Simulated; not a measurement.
**LaNi2Ge2: relaxing cell and atoms**

The task, for LaNi2Ge2: one run (relaxing cell and atoms).

Method: DFT PBE, scalar-relativistic, plane waves, PAW.

**The experiment to reproduce.**

“Structural, Thermal, Magnetic and Electronic Transport Properties of the LaNi2(Ge1-xPx)2 System”, 2011, arxiv:1112.1864 reports, for a powder of LaNi2Ge2 at 300 K: lattice constant a 4.18586 ± 0.00004 Å; lattice constant c 9.9042 ± 0.0001 Å.

The results are compared with them further down.

### Step 1. Starting point

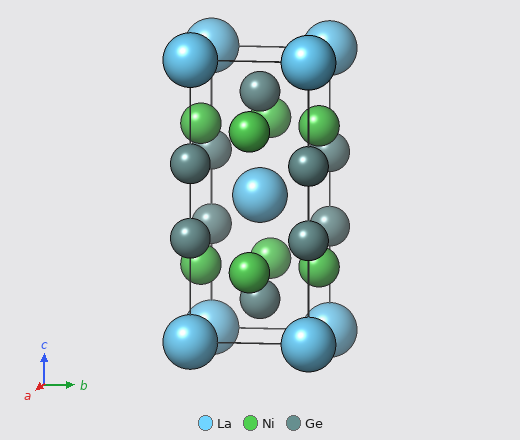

Start, viewed slightly off an axis; lanthanum blue, nickel green, germanium teal. Atoms on the faces are drawn again on the opposite ones. The cell drawn here is the conventional one.

Coordinates:

```cif
data_structure
_symmetry_space_group_name_H-M 'P 1'
_symmetry_Int_Tables_number 1
_cell_length_a 5.7692
_cell_length_b 5.7692
_cell_length_c 5.7692
_cell_angle_alpha 137.457
_cell_angle_beta 137.457
_cell_angle_gamma 61.736
_cell_volume 86.77
loop_
_atom_site_label
_atom_site_type_symbol
_atom_site_fract_x
_atom_site_fract_y
_atom_site_fract_z
_atom_site_occupancy
La1 La 0.00000 0.00000 0.00000 1
Ni1 Ni 0.75000 0.25000 0.50000 1
Ni2 Ni 0.25000 0.75000 0.50000 1
Ge1 Ge 0.36800 0.36800 0.00000 1
Ge2 Ge 0.63200 0.63200 0.00000 1
```

### Step 2. Relaxing cell and atoms: LaNi2Ge2, no spin

Contents of input.yaml:

```yaml
crystal:
  lattice:
    - [-2.093, 2.093, 4.952]
    - [2.093, -2.093, 4.952]
    - [2.093, 2.093, -4.952]
  atoms:
    - { symbol: La, position: [0.0, 0.0, 0.0] }
    - { symbol: Ni, position: [0.75, 0.25, 0.5] }
    - { symbol: Ni, position: [0.25, 0.75, 0.5] }
    - { symbol: Ge, position: [0.368, 0.368, 0.0] }
    - { symbol: Ge, position: [0.632, 0.632, 0.0] }
scf:
  occupations: { method: gaussian, width: 0.05 }
output:
  forces: true
  stress: true
  eigenvalues: true
  dos: { method: tetrahedron, nscf_kmesh: { grid: [24, 24, 24] }, de: 0.02 }
  write_density: true
  write_potential: true
  elf: true
  volumetric_format: npy
kpoints:
  mp_grid: { grid: [16, 16, 16] }
hamiltonian:
  xc: pbe
relax:
  f_tol: 0.005
  max_steps: 60
  cell: { stress_tol: 0.03 }
```

The run is started by

```sh
$ dft run input.yaml --threads 4 --pin off --max-ram 8192MiB --backend cpu --events-out ev --progress --plain --runs-dir out
```

Standard output:

```text
Warning: RAYON_NUM_THREADS=4 ignored (pool sized by the plan → 4); use --threads N
Engine: dft, aarch64-unknown-linux-gnu
Pseudopotentials: kind: paw
Pseudopotential: La, paw, valence charge 11, recommended cutoff 420 eV (normal), La.paw
Pseudopotential: Ni, paw, valence charge 18, recommended cutoff 420 eV (normal), Ni.paw
Pseudopotential: Ge, paw, valence charge 14, recommended cutoff 420 eV (normal), Ge.paw
Functional definition: PBE
  parameter kappa = 0.804
  parameter beta = 0.06672455060314922
  exchange = pbe_x(kappa = kappa, mu = beta*pi^2/3)
  correlation = pbe_c(beta = beta)
Crystal: 5 atoms, lattice volume = 86.772 Å³
Basis set: ecut = 420 eV, 1661 PW (Γ), exchange–correlation on 80×80×80 points (8 copies of the dense FFT grid, shifted against one another)
Bands: 45, of which v1, the nominal top of the filled ones, is band 38 counted from 1 (37 counted from 0)
Symmetry: 16 space group operations
Space group: I4/mmm (ITA 139), of the structure as read, at distance tolerance 4.4e-5 Å
k-points: 349 of 4096
Non-local potential: La, projectors of the file, l = 0: 3, l = 1: 2, l = 2: 2, l = 3: 3
Non-local potential: Ni, projectors of the file, l = 0: 3, l = 1: 2, l = 2: 3, l = 3: 1
Non-local potential: Ge, projectors of the file, l = 0: 2, l = 1: 2, l = 2: 3, l = 3: 1
PAW form: soft (Blöchl's): semilocal exchange-correlation on the pseudo side does not see the compensation charge
PAW one-centre angular grid: La, 590 points (default); XC on 64 Gauss nodes
PAW one-centre angular grid: Ni, 590 points (default); XC on 64 Gauss nodes
PAW one-centre angular grid: Ge, 590 points (default); XC on 64 Gauss nodes
Initial density: superposition of atomic densities (neutral atoms: chi_scale 0, normalization atom), corrected by the library's trained network
Initial wavefunctions: pseudopotential atomic-orbital guess
Functional: x = pbe(κ = 0.804, μ = 0.2195149727645171), c = pbe(β = 0.06672455060314922)
SCF iter   1: F=—  HF=-26522.928920 eV  |F-HF|=—  |Δ(HF+E_count)|=         —  Δρ=4.94e-3  dr2=1.88e-2  ethr=1.77e-3  ⟨swp⟩=5.9  Hψ=54017  notcnv=0  defer=9
preconditioner: auto → Kerker (q_TF=auto, 2.663 Å⁻¹)  [metal: Δε(μ)=0.001 eV  Ē_g=13.787 eV  σ=0.050 eV  W_gap=0.01  n_scr=32 (ndim 8)  ℏωp=30.1 eV  f_vac=0.000  D(μ)=3.92/eV (n_scr^D=32)]
SCF iter   2: F=—  HF=-26522.927052 eV  |F-HF|=—  |Δ(HF+E_count)|=   1.87e-3  Δρ=1.06e-3  dr2=1.33e-3  ethr=2.50e-5  ⟨swp⟩=2.5  Hψ=31179  notcnv=0  defer=74
SCF iter   3: F=—  HF=-26522.926933 eV  |F-HF|=—  |Δ(HF+E_count)|=   1.19e-4  Δρ=5.56e-4  dr2=4.50e-4  ethr=1.77e-6  ⟨swp⟩=2.0  Hψ=22461  notcnv=0  defer=74
SCF iter   4: F=—  HF=-26522.926903 eV  |F-HF|=—  |Δ(HF+E_count)|=   3.03e-5  Δρ=1.77e-4  dr2=2.79e-5  ethr=6.00e-7  ⟨swp⟩=2.0  Hψ=20407  notcnv=0  defer=74
SCF iter   5: F=—  HF=-26522.926912 eV  |F-HF|=—  |Δ(HF+E_count)|=   8.95e-6  Δρ=7.67e-5  dr2=5.20e-6  ethr=3.73e-8  ⟨swp⟩=2.4  Hψ=25397  notcnv=0  defer=74
SCF iter   6: F=—  HF=-26522.926912 eV  |F-HF|=—  |Δ(HF+E_count)|=   5.46e-7  Δρ=2.25e-5  dr2=6.24e-7  ethr=6.94e-9  ⟨swp⟩=2.0  Hψ=24880  notcnv=0  defer=74
SCF iter   7: F=—  HF=-26522.926911 eV  |F-HF|=—  |Δ(HF+E_count)|=   1.88e-7  Δρ=1.49e-5  dr2=1.57e-7  ethr=1.33e-10  ⟨swp⟩=14.1  Hψ=127104  notcnv=0
SCF iter   8: F=-26522.926911 eV  HF=-26522.926911 eV  |F-HF|=1.02e-8  |Δ(HF+E_count)|=   3.95e-8  Δρ=2.87e-6  dr2=1.83e-8  ethr=1.33e-10  ⟨swp⟩=8.8  Hψ=103496  notcnv=0
SCF 1 converged in 8 iterations: F = -26522.926911 eV  dr2 = 1.83e-8
relax step   1: F+E_penalty+E_count = -26522.92691128 eV  Δ(F+E_penalty+E_count) = +0.000e0 eV  max|allowed force component| = 2.360e-1 eV/Å  Δτ_max = 0.0000 Å  P = +1.485 GPa  Ω = 86.772 Å³  (8 SCF iters, dr2 threshold 1.00e-7 eV, accepted)
[... 15 lines left out ...]
relax step   2: F+E_penalty+E_count = -26522.93925170 eV  Δ(F+E_penalty+E_count) = -1.234e-2 eV  max|allowed force component| = 6.738e-2 eV/Å  Δτ_max = 0.0249 Å  P = -0.437 GPa  Ω = 88.492 Å³  energy of the carried Pulay correction = -3.572e-4 eV  (7 SCF iters, dr2 threshold 5.00e-7 eV, accepted)
[... 12 lines left out ...]
relax step   3: F+E_penalty+E_count = -26522.93980439 eV  Δ(F+E_penalty+E_count) = -5.527e-4 eV  max|allowed force component| = 4.515e-2 eV/Å  Δτ_max = 0.0015 Å  P = -0.197 GPa  Ω = 88.319 Å³  energy of the carried Pulay correction = -3.215e-4 eV  (6 SCF iters, dr2 threshold 5.00e-7 eV, accepted)
[... 11 lines left out ...]
relax step   4: F+E_penalty+E_count = -26522.94009391 eV  Δ(F+E_penalty+E_count) = -2.895e-4 eV  max|allowed force component| = 8.657e-4 eV/Å  Δτ_max = 0.0043 Å  P = -0.005 GPa  Ω = 88.225 Å³  energy of the carried Pulay correction = -3.021e-4 eV  (6 SCF iters, dr2 threshold 1.41e-7 eV, accepted)
[... 11 lines left out ...]
relax step   5: F+E_penalty+E_count = -26522.94037740 eV  Δ(F+E_penalty+E_count) = -2.835e-4 eV  max|allowed force component| = 8.362e-4 eV/Å  Δτ_max = 0.0000 Å  P = -0.007 GPa  Ω = 88.225 Å³  stress off target by 1.10e-2 GPa  SCF on the basis re-selected at this cell (its energy is not comparable with the rows above)  (8 SCF iters)
basis re-selected at this cell: Δ(F+E_penalty+E_count) = -2.835e-4 eV, ΔP = -0.002 GPa vs the last step (what re-selecting the basis moved, of the pressure what is left beyond the Pulay correction that the steps carried, after the strain that the cell walked since its last selection, with what the two solves' SCF thresholds leave and, on support functions, any second-order correction that the steps lacked; it is no measure of the basis error at this ecutwfc). This SCF's stress stands 1.10e-2 GPa from its target on what of the cell is left free (relax.cell.stress_tol is 3.00e-2 GPa) and its largest allowed force component is 8.36e-4 eV/Å (relax.f_tol is 5.00e-3 eV/Å): within both
NSCF: frozen V_eff on 1063 k-points
SCF converged after 8 iterations
Free energy (F): -26522.940377 eV
Harris-Foulkes:  -26522.940377 eV  (|F-HF|=0.00e0)
Internal energy: -26522.934957 eV  (E = F + TS)
E sigma→0 (E₀):  -26522.937667 eV
Entropy (-TS):   -0.005420 eV (-1.084 meV/atom)
Fermi energy:    13.671736 eV
--- Per-component energies (eV) ---
  E_band       = -878.132903
  E_kinetic    = 984.927013
  E_local      = -14187.695857  (includes V_loc(G=0)·N_el)
  E_nonlocal   = 2210.270686
  E_hartree    = 6183.042836
  E_xc         = -461.566598
  E_vxc        = -497.581685  (∫ρ·V_xc dr)
  E_paw        = -12723.199968  (= ΣΔE_a)
  E_vpaw       = -1754.140253  (= ΣTr[D̂ρ^β])
  E_aug_tail   = 0.001604  (compensation charges beyond the density's cutoff)
  E_ewald      = -8528.714673
  E_smearing   = -0.005420  (= −TS)
  E_closure    = -0.000000  (closes the sum)
  Σ components = -26522.940377   (vs F -26522.940377, Δ=0.00e0)
--- Forces (eV/Å), atoms counted from 1 ---
  atom   1  La     0.00000000     0.00000000     0.00000000
  atom   2  Ni     0.00000000     0.00000000     0.00000000
  atom   3  Ni    -0.00000000     0.00000000     0.00000000
  atom   4  Ge     0.00000000     0.00000000     0.00083622
  atom   5  Ge     0.00000000     0.00000000    -0.00083622
  max |Σ_I F_I| component: 5.55e-17 eV/Å
--- Stress (GPa, compression-positive) ---
       -0.010965       0.000000      -0.000000
        0.000000      -0.010965       0.000000
        0.000000      -0.000000       0.001513
  P = ⅓ Tr σ = -0.0068 GPa (-0.068 kbar)
--- Band table (eV; the first three rows and the last of 349) ---
  k-point 0: bands = ["-89.2864", "-89.2847", "-49.7109", "-49.7085", "-49.6962", "-49.6962", "-49.6826", "-49.6826", "-18.5487", "-10.4359", "-10.3896", "-10.3896", "-10.3527", "-10.3527", "-10.3305", "-10.3289", "-10.3272", "-10.3177", "-10.3040", "-2.3588", "-2.2100", "-2.2100", "2.9186", "6.4634", "8.7108", "10.9280", "10.9280", "11.2513", "11.5252", "11.5252", "11.8356", "12.1549", "12.4336", "12.4336", "12.4795", "12.5091", "12.9464", "13.3267", "15.0495", "15.0495", "15.5073", "16.1311", "16.2406", "16.2531", "16.2531"]
[... 3 lines left out ...]
--- Relaxed structure (4 steps of the walk, 4 accepted, 1 SCFs on fresh bases) ---
  F+E_penalty+E_count = -26522.94037740 eV   max|allowed force component| = 8.362e-4 eV/Å   (the final SCF, on the basis selected at the relaxed cell)
  cell:  # Å, volume = 88.2247 Å³
    - [-2.1063496374372566, 2.1063496374372566, 4.971289366585741]
    - [2.1063496374372566, -2.1063496374372566, 4.971289366585741]
    - [2.1063496374372566, 2.1063496374372566, -4.971289366585741]
  atoms:
    - { symbol: La, position: [-4.8167301685543426e-20, -4.816730168554347e-20, -6.340592939820019e-35] }
    - { symbol: Ni, position: [0.75, 0.24999999999999994, 0.5] }
    - { symbol: Ni, position: [0.24999999999999994, 0.75, 0.5] }
    - { symbol: Ge, position: [0.36490487823873363, 0.36490487823873363, 2.5636739983454844e-36] }
    - { symbol: Ge, position: [0.6350951217612661, 0.6350951217612661, -1.1798079961821586e-36] }
```

Run time: 2.9 min. Hardware: 4 threads of Arm Neoverse V1, shared host; peak memory 2.5 GiB.

Relaxation path:

```csv
step,E - E(step 1) (eV/cell),largest force component (eV/Å),pressure (GPa),volume (Å³)
1,0.0000,0.2360,1.49,86.77
2,-0.0123,0.0674,-0.44,88.49
3,-0.0129,0.0451,-0.20,88.32
4,-0.0132,0.0009,0.00,88.22
5,-0.0135,0.0008,-0.01,88.22
```

Step 1 is the start. Step 5 repeats the geometry before it on a plane-wave basis chosen anew for that cell, so its energy need not be comparable with the rows above.

Lengths and angles in the start's conventional setting:

|  | before | after | change |
| --- | --- | --- | --- |
| a (Å) | 4.186 | 4.213 | +0.6 % |
| b (Å) | 4.186 | 4.213 | +0.6 % |
| c (Å) | 9.904 | 9.943 | +0.4 % |
| volume (Å³/atom) | 17.35 | 17.64 | +1.7 % |
| shortest distance (Å) | 2.397 | 2.396 | 0.0 % |
| space group (0.01 Å) | I4/mmm | I4/mmm | same |

The run keeps the 16 symmetry operations of the start, so it could not have lowered the symmetry.

States per cell in windows of 1 eV, from dos.tsv and pdos.tsv (zero at the Fermi level):

```csv
from,to,total
-8,-7,0.88
-7,-6,0.00
-6,-5,0.00
-5,-4,2.17
-4,-3,2.56
-3,-2,7.66
-2,-1,10.09
-1,0,4.50
0,1,2.29
```

The solved bands begin to run out at 2.6 eV, so nothing above is shown.

Below -8 eV lie 47 or so more states.

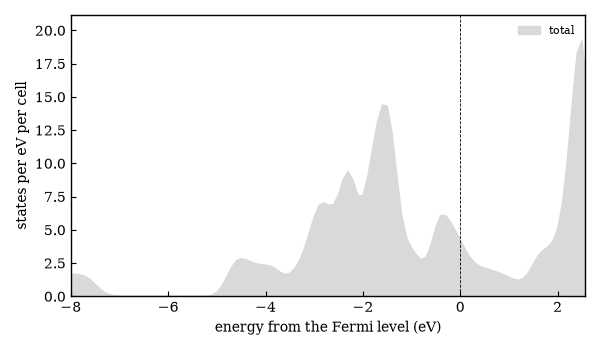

Density of states, smoothed over about 0.40 eV.

The maps below are laid out on this run's own conventional cell (a, b, c = 4.213, 4.213, 9.943 Å).

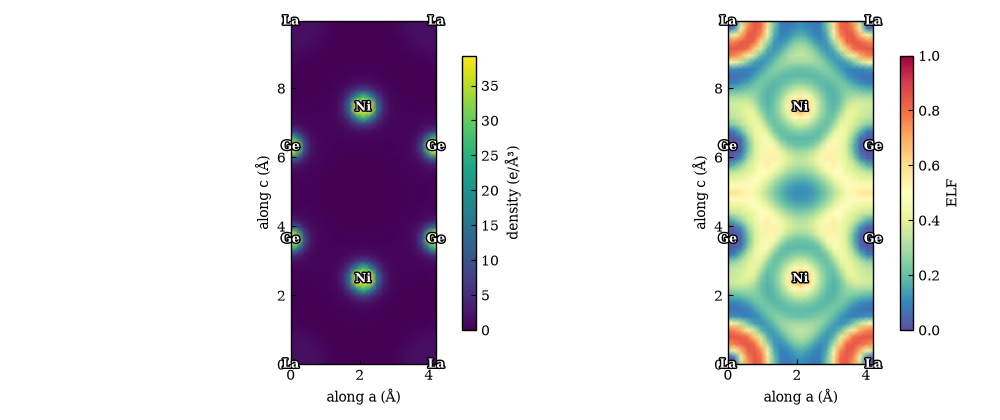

Density (left) and ELF (right) in a lattice plane of the grid's cell (edges 4.21 and 9.94 Å, at 0.000 of the third edge), which holds La and Ni and Ge. Only atoms in the plane are labelled; the density scale stops at 39.30 e/Å³. Both are smooth fields of the valence electrons: close to the nuclei they are not physical.

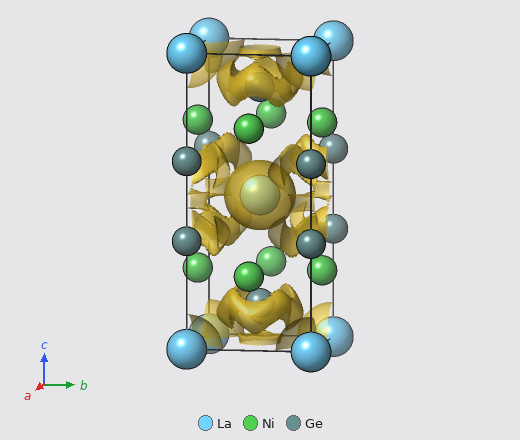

Surface of ELF = 0.49, drawn in one cell.

Maxima of ELF outside the ion cores: 0.58 on the Ge–Ge line, 1.3 Å from Ge; 0.55 beside Ge, off the lines to its neighbours, 1.2 Å from Ge.

### Step 3. The runs side by side

```
step  volume (Å³/atom)  pressure (GPa)  energy (eV)  gap on the mesh (eV)     time
   2             17.64             0.0   -26522.938                  0.00  2.9 min
```

```
                           quantity                                                                      value
relaxed cell, step 2 (conventional)  a = 4.213 Å, b = 4.213 Å, c = 9.943 Å, α = 90.00°, β = 90.00°, γ = 90.00°
```

In words: Against the measured lattice constant a of LaNi2Ge2, 4.18586 Å (300 K; powder; “Structural, Thermal, Magnetic and Electronic Transport Properties of the LaNi2(Ge1-xPx)2 System”, 2011, arxiv:1112.1864), the calculated 4.213 Å is off by +0.6 %. Measured lattice constant c of LaNi2Ge2: 9.9042 Å (300 K; powder; “Structural, Thermal, Magnetic and Electronic Transport Properties of the LaNi2(Ge1-xPx)2 System”, 2011, arxiv:1112.1864). This calculation gives 9.943 Å (+0.4 %). That is the cell relaxed with PBE, without thermal expansion or zero-point motion. Spin-orbit coupling is left out, which matters for the bands of La. The final runs have no spin polarisation, so no magnetic state was tried and one may lie lower.
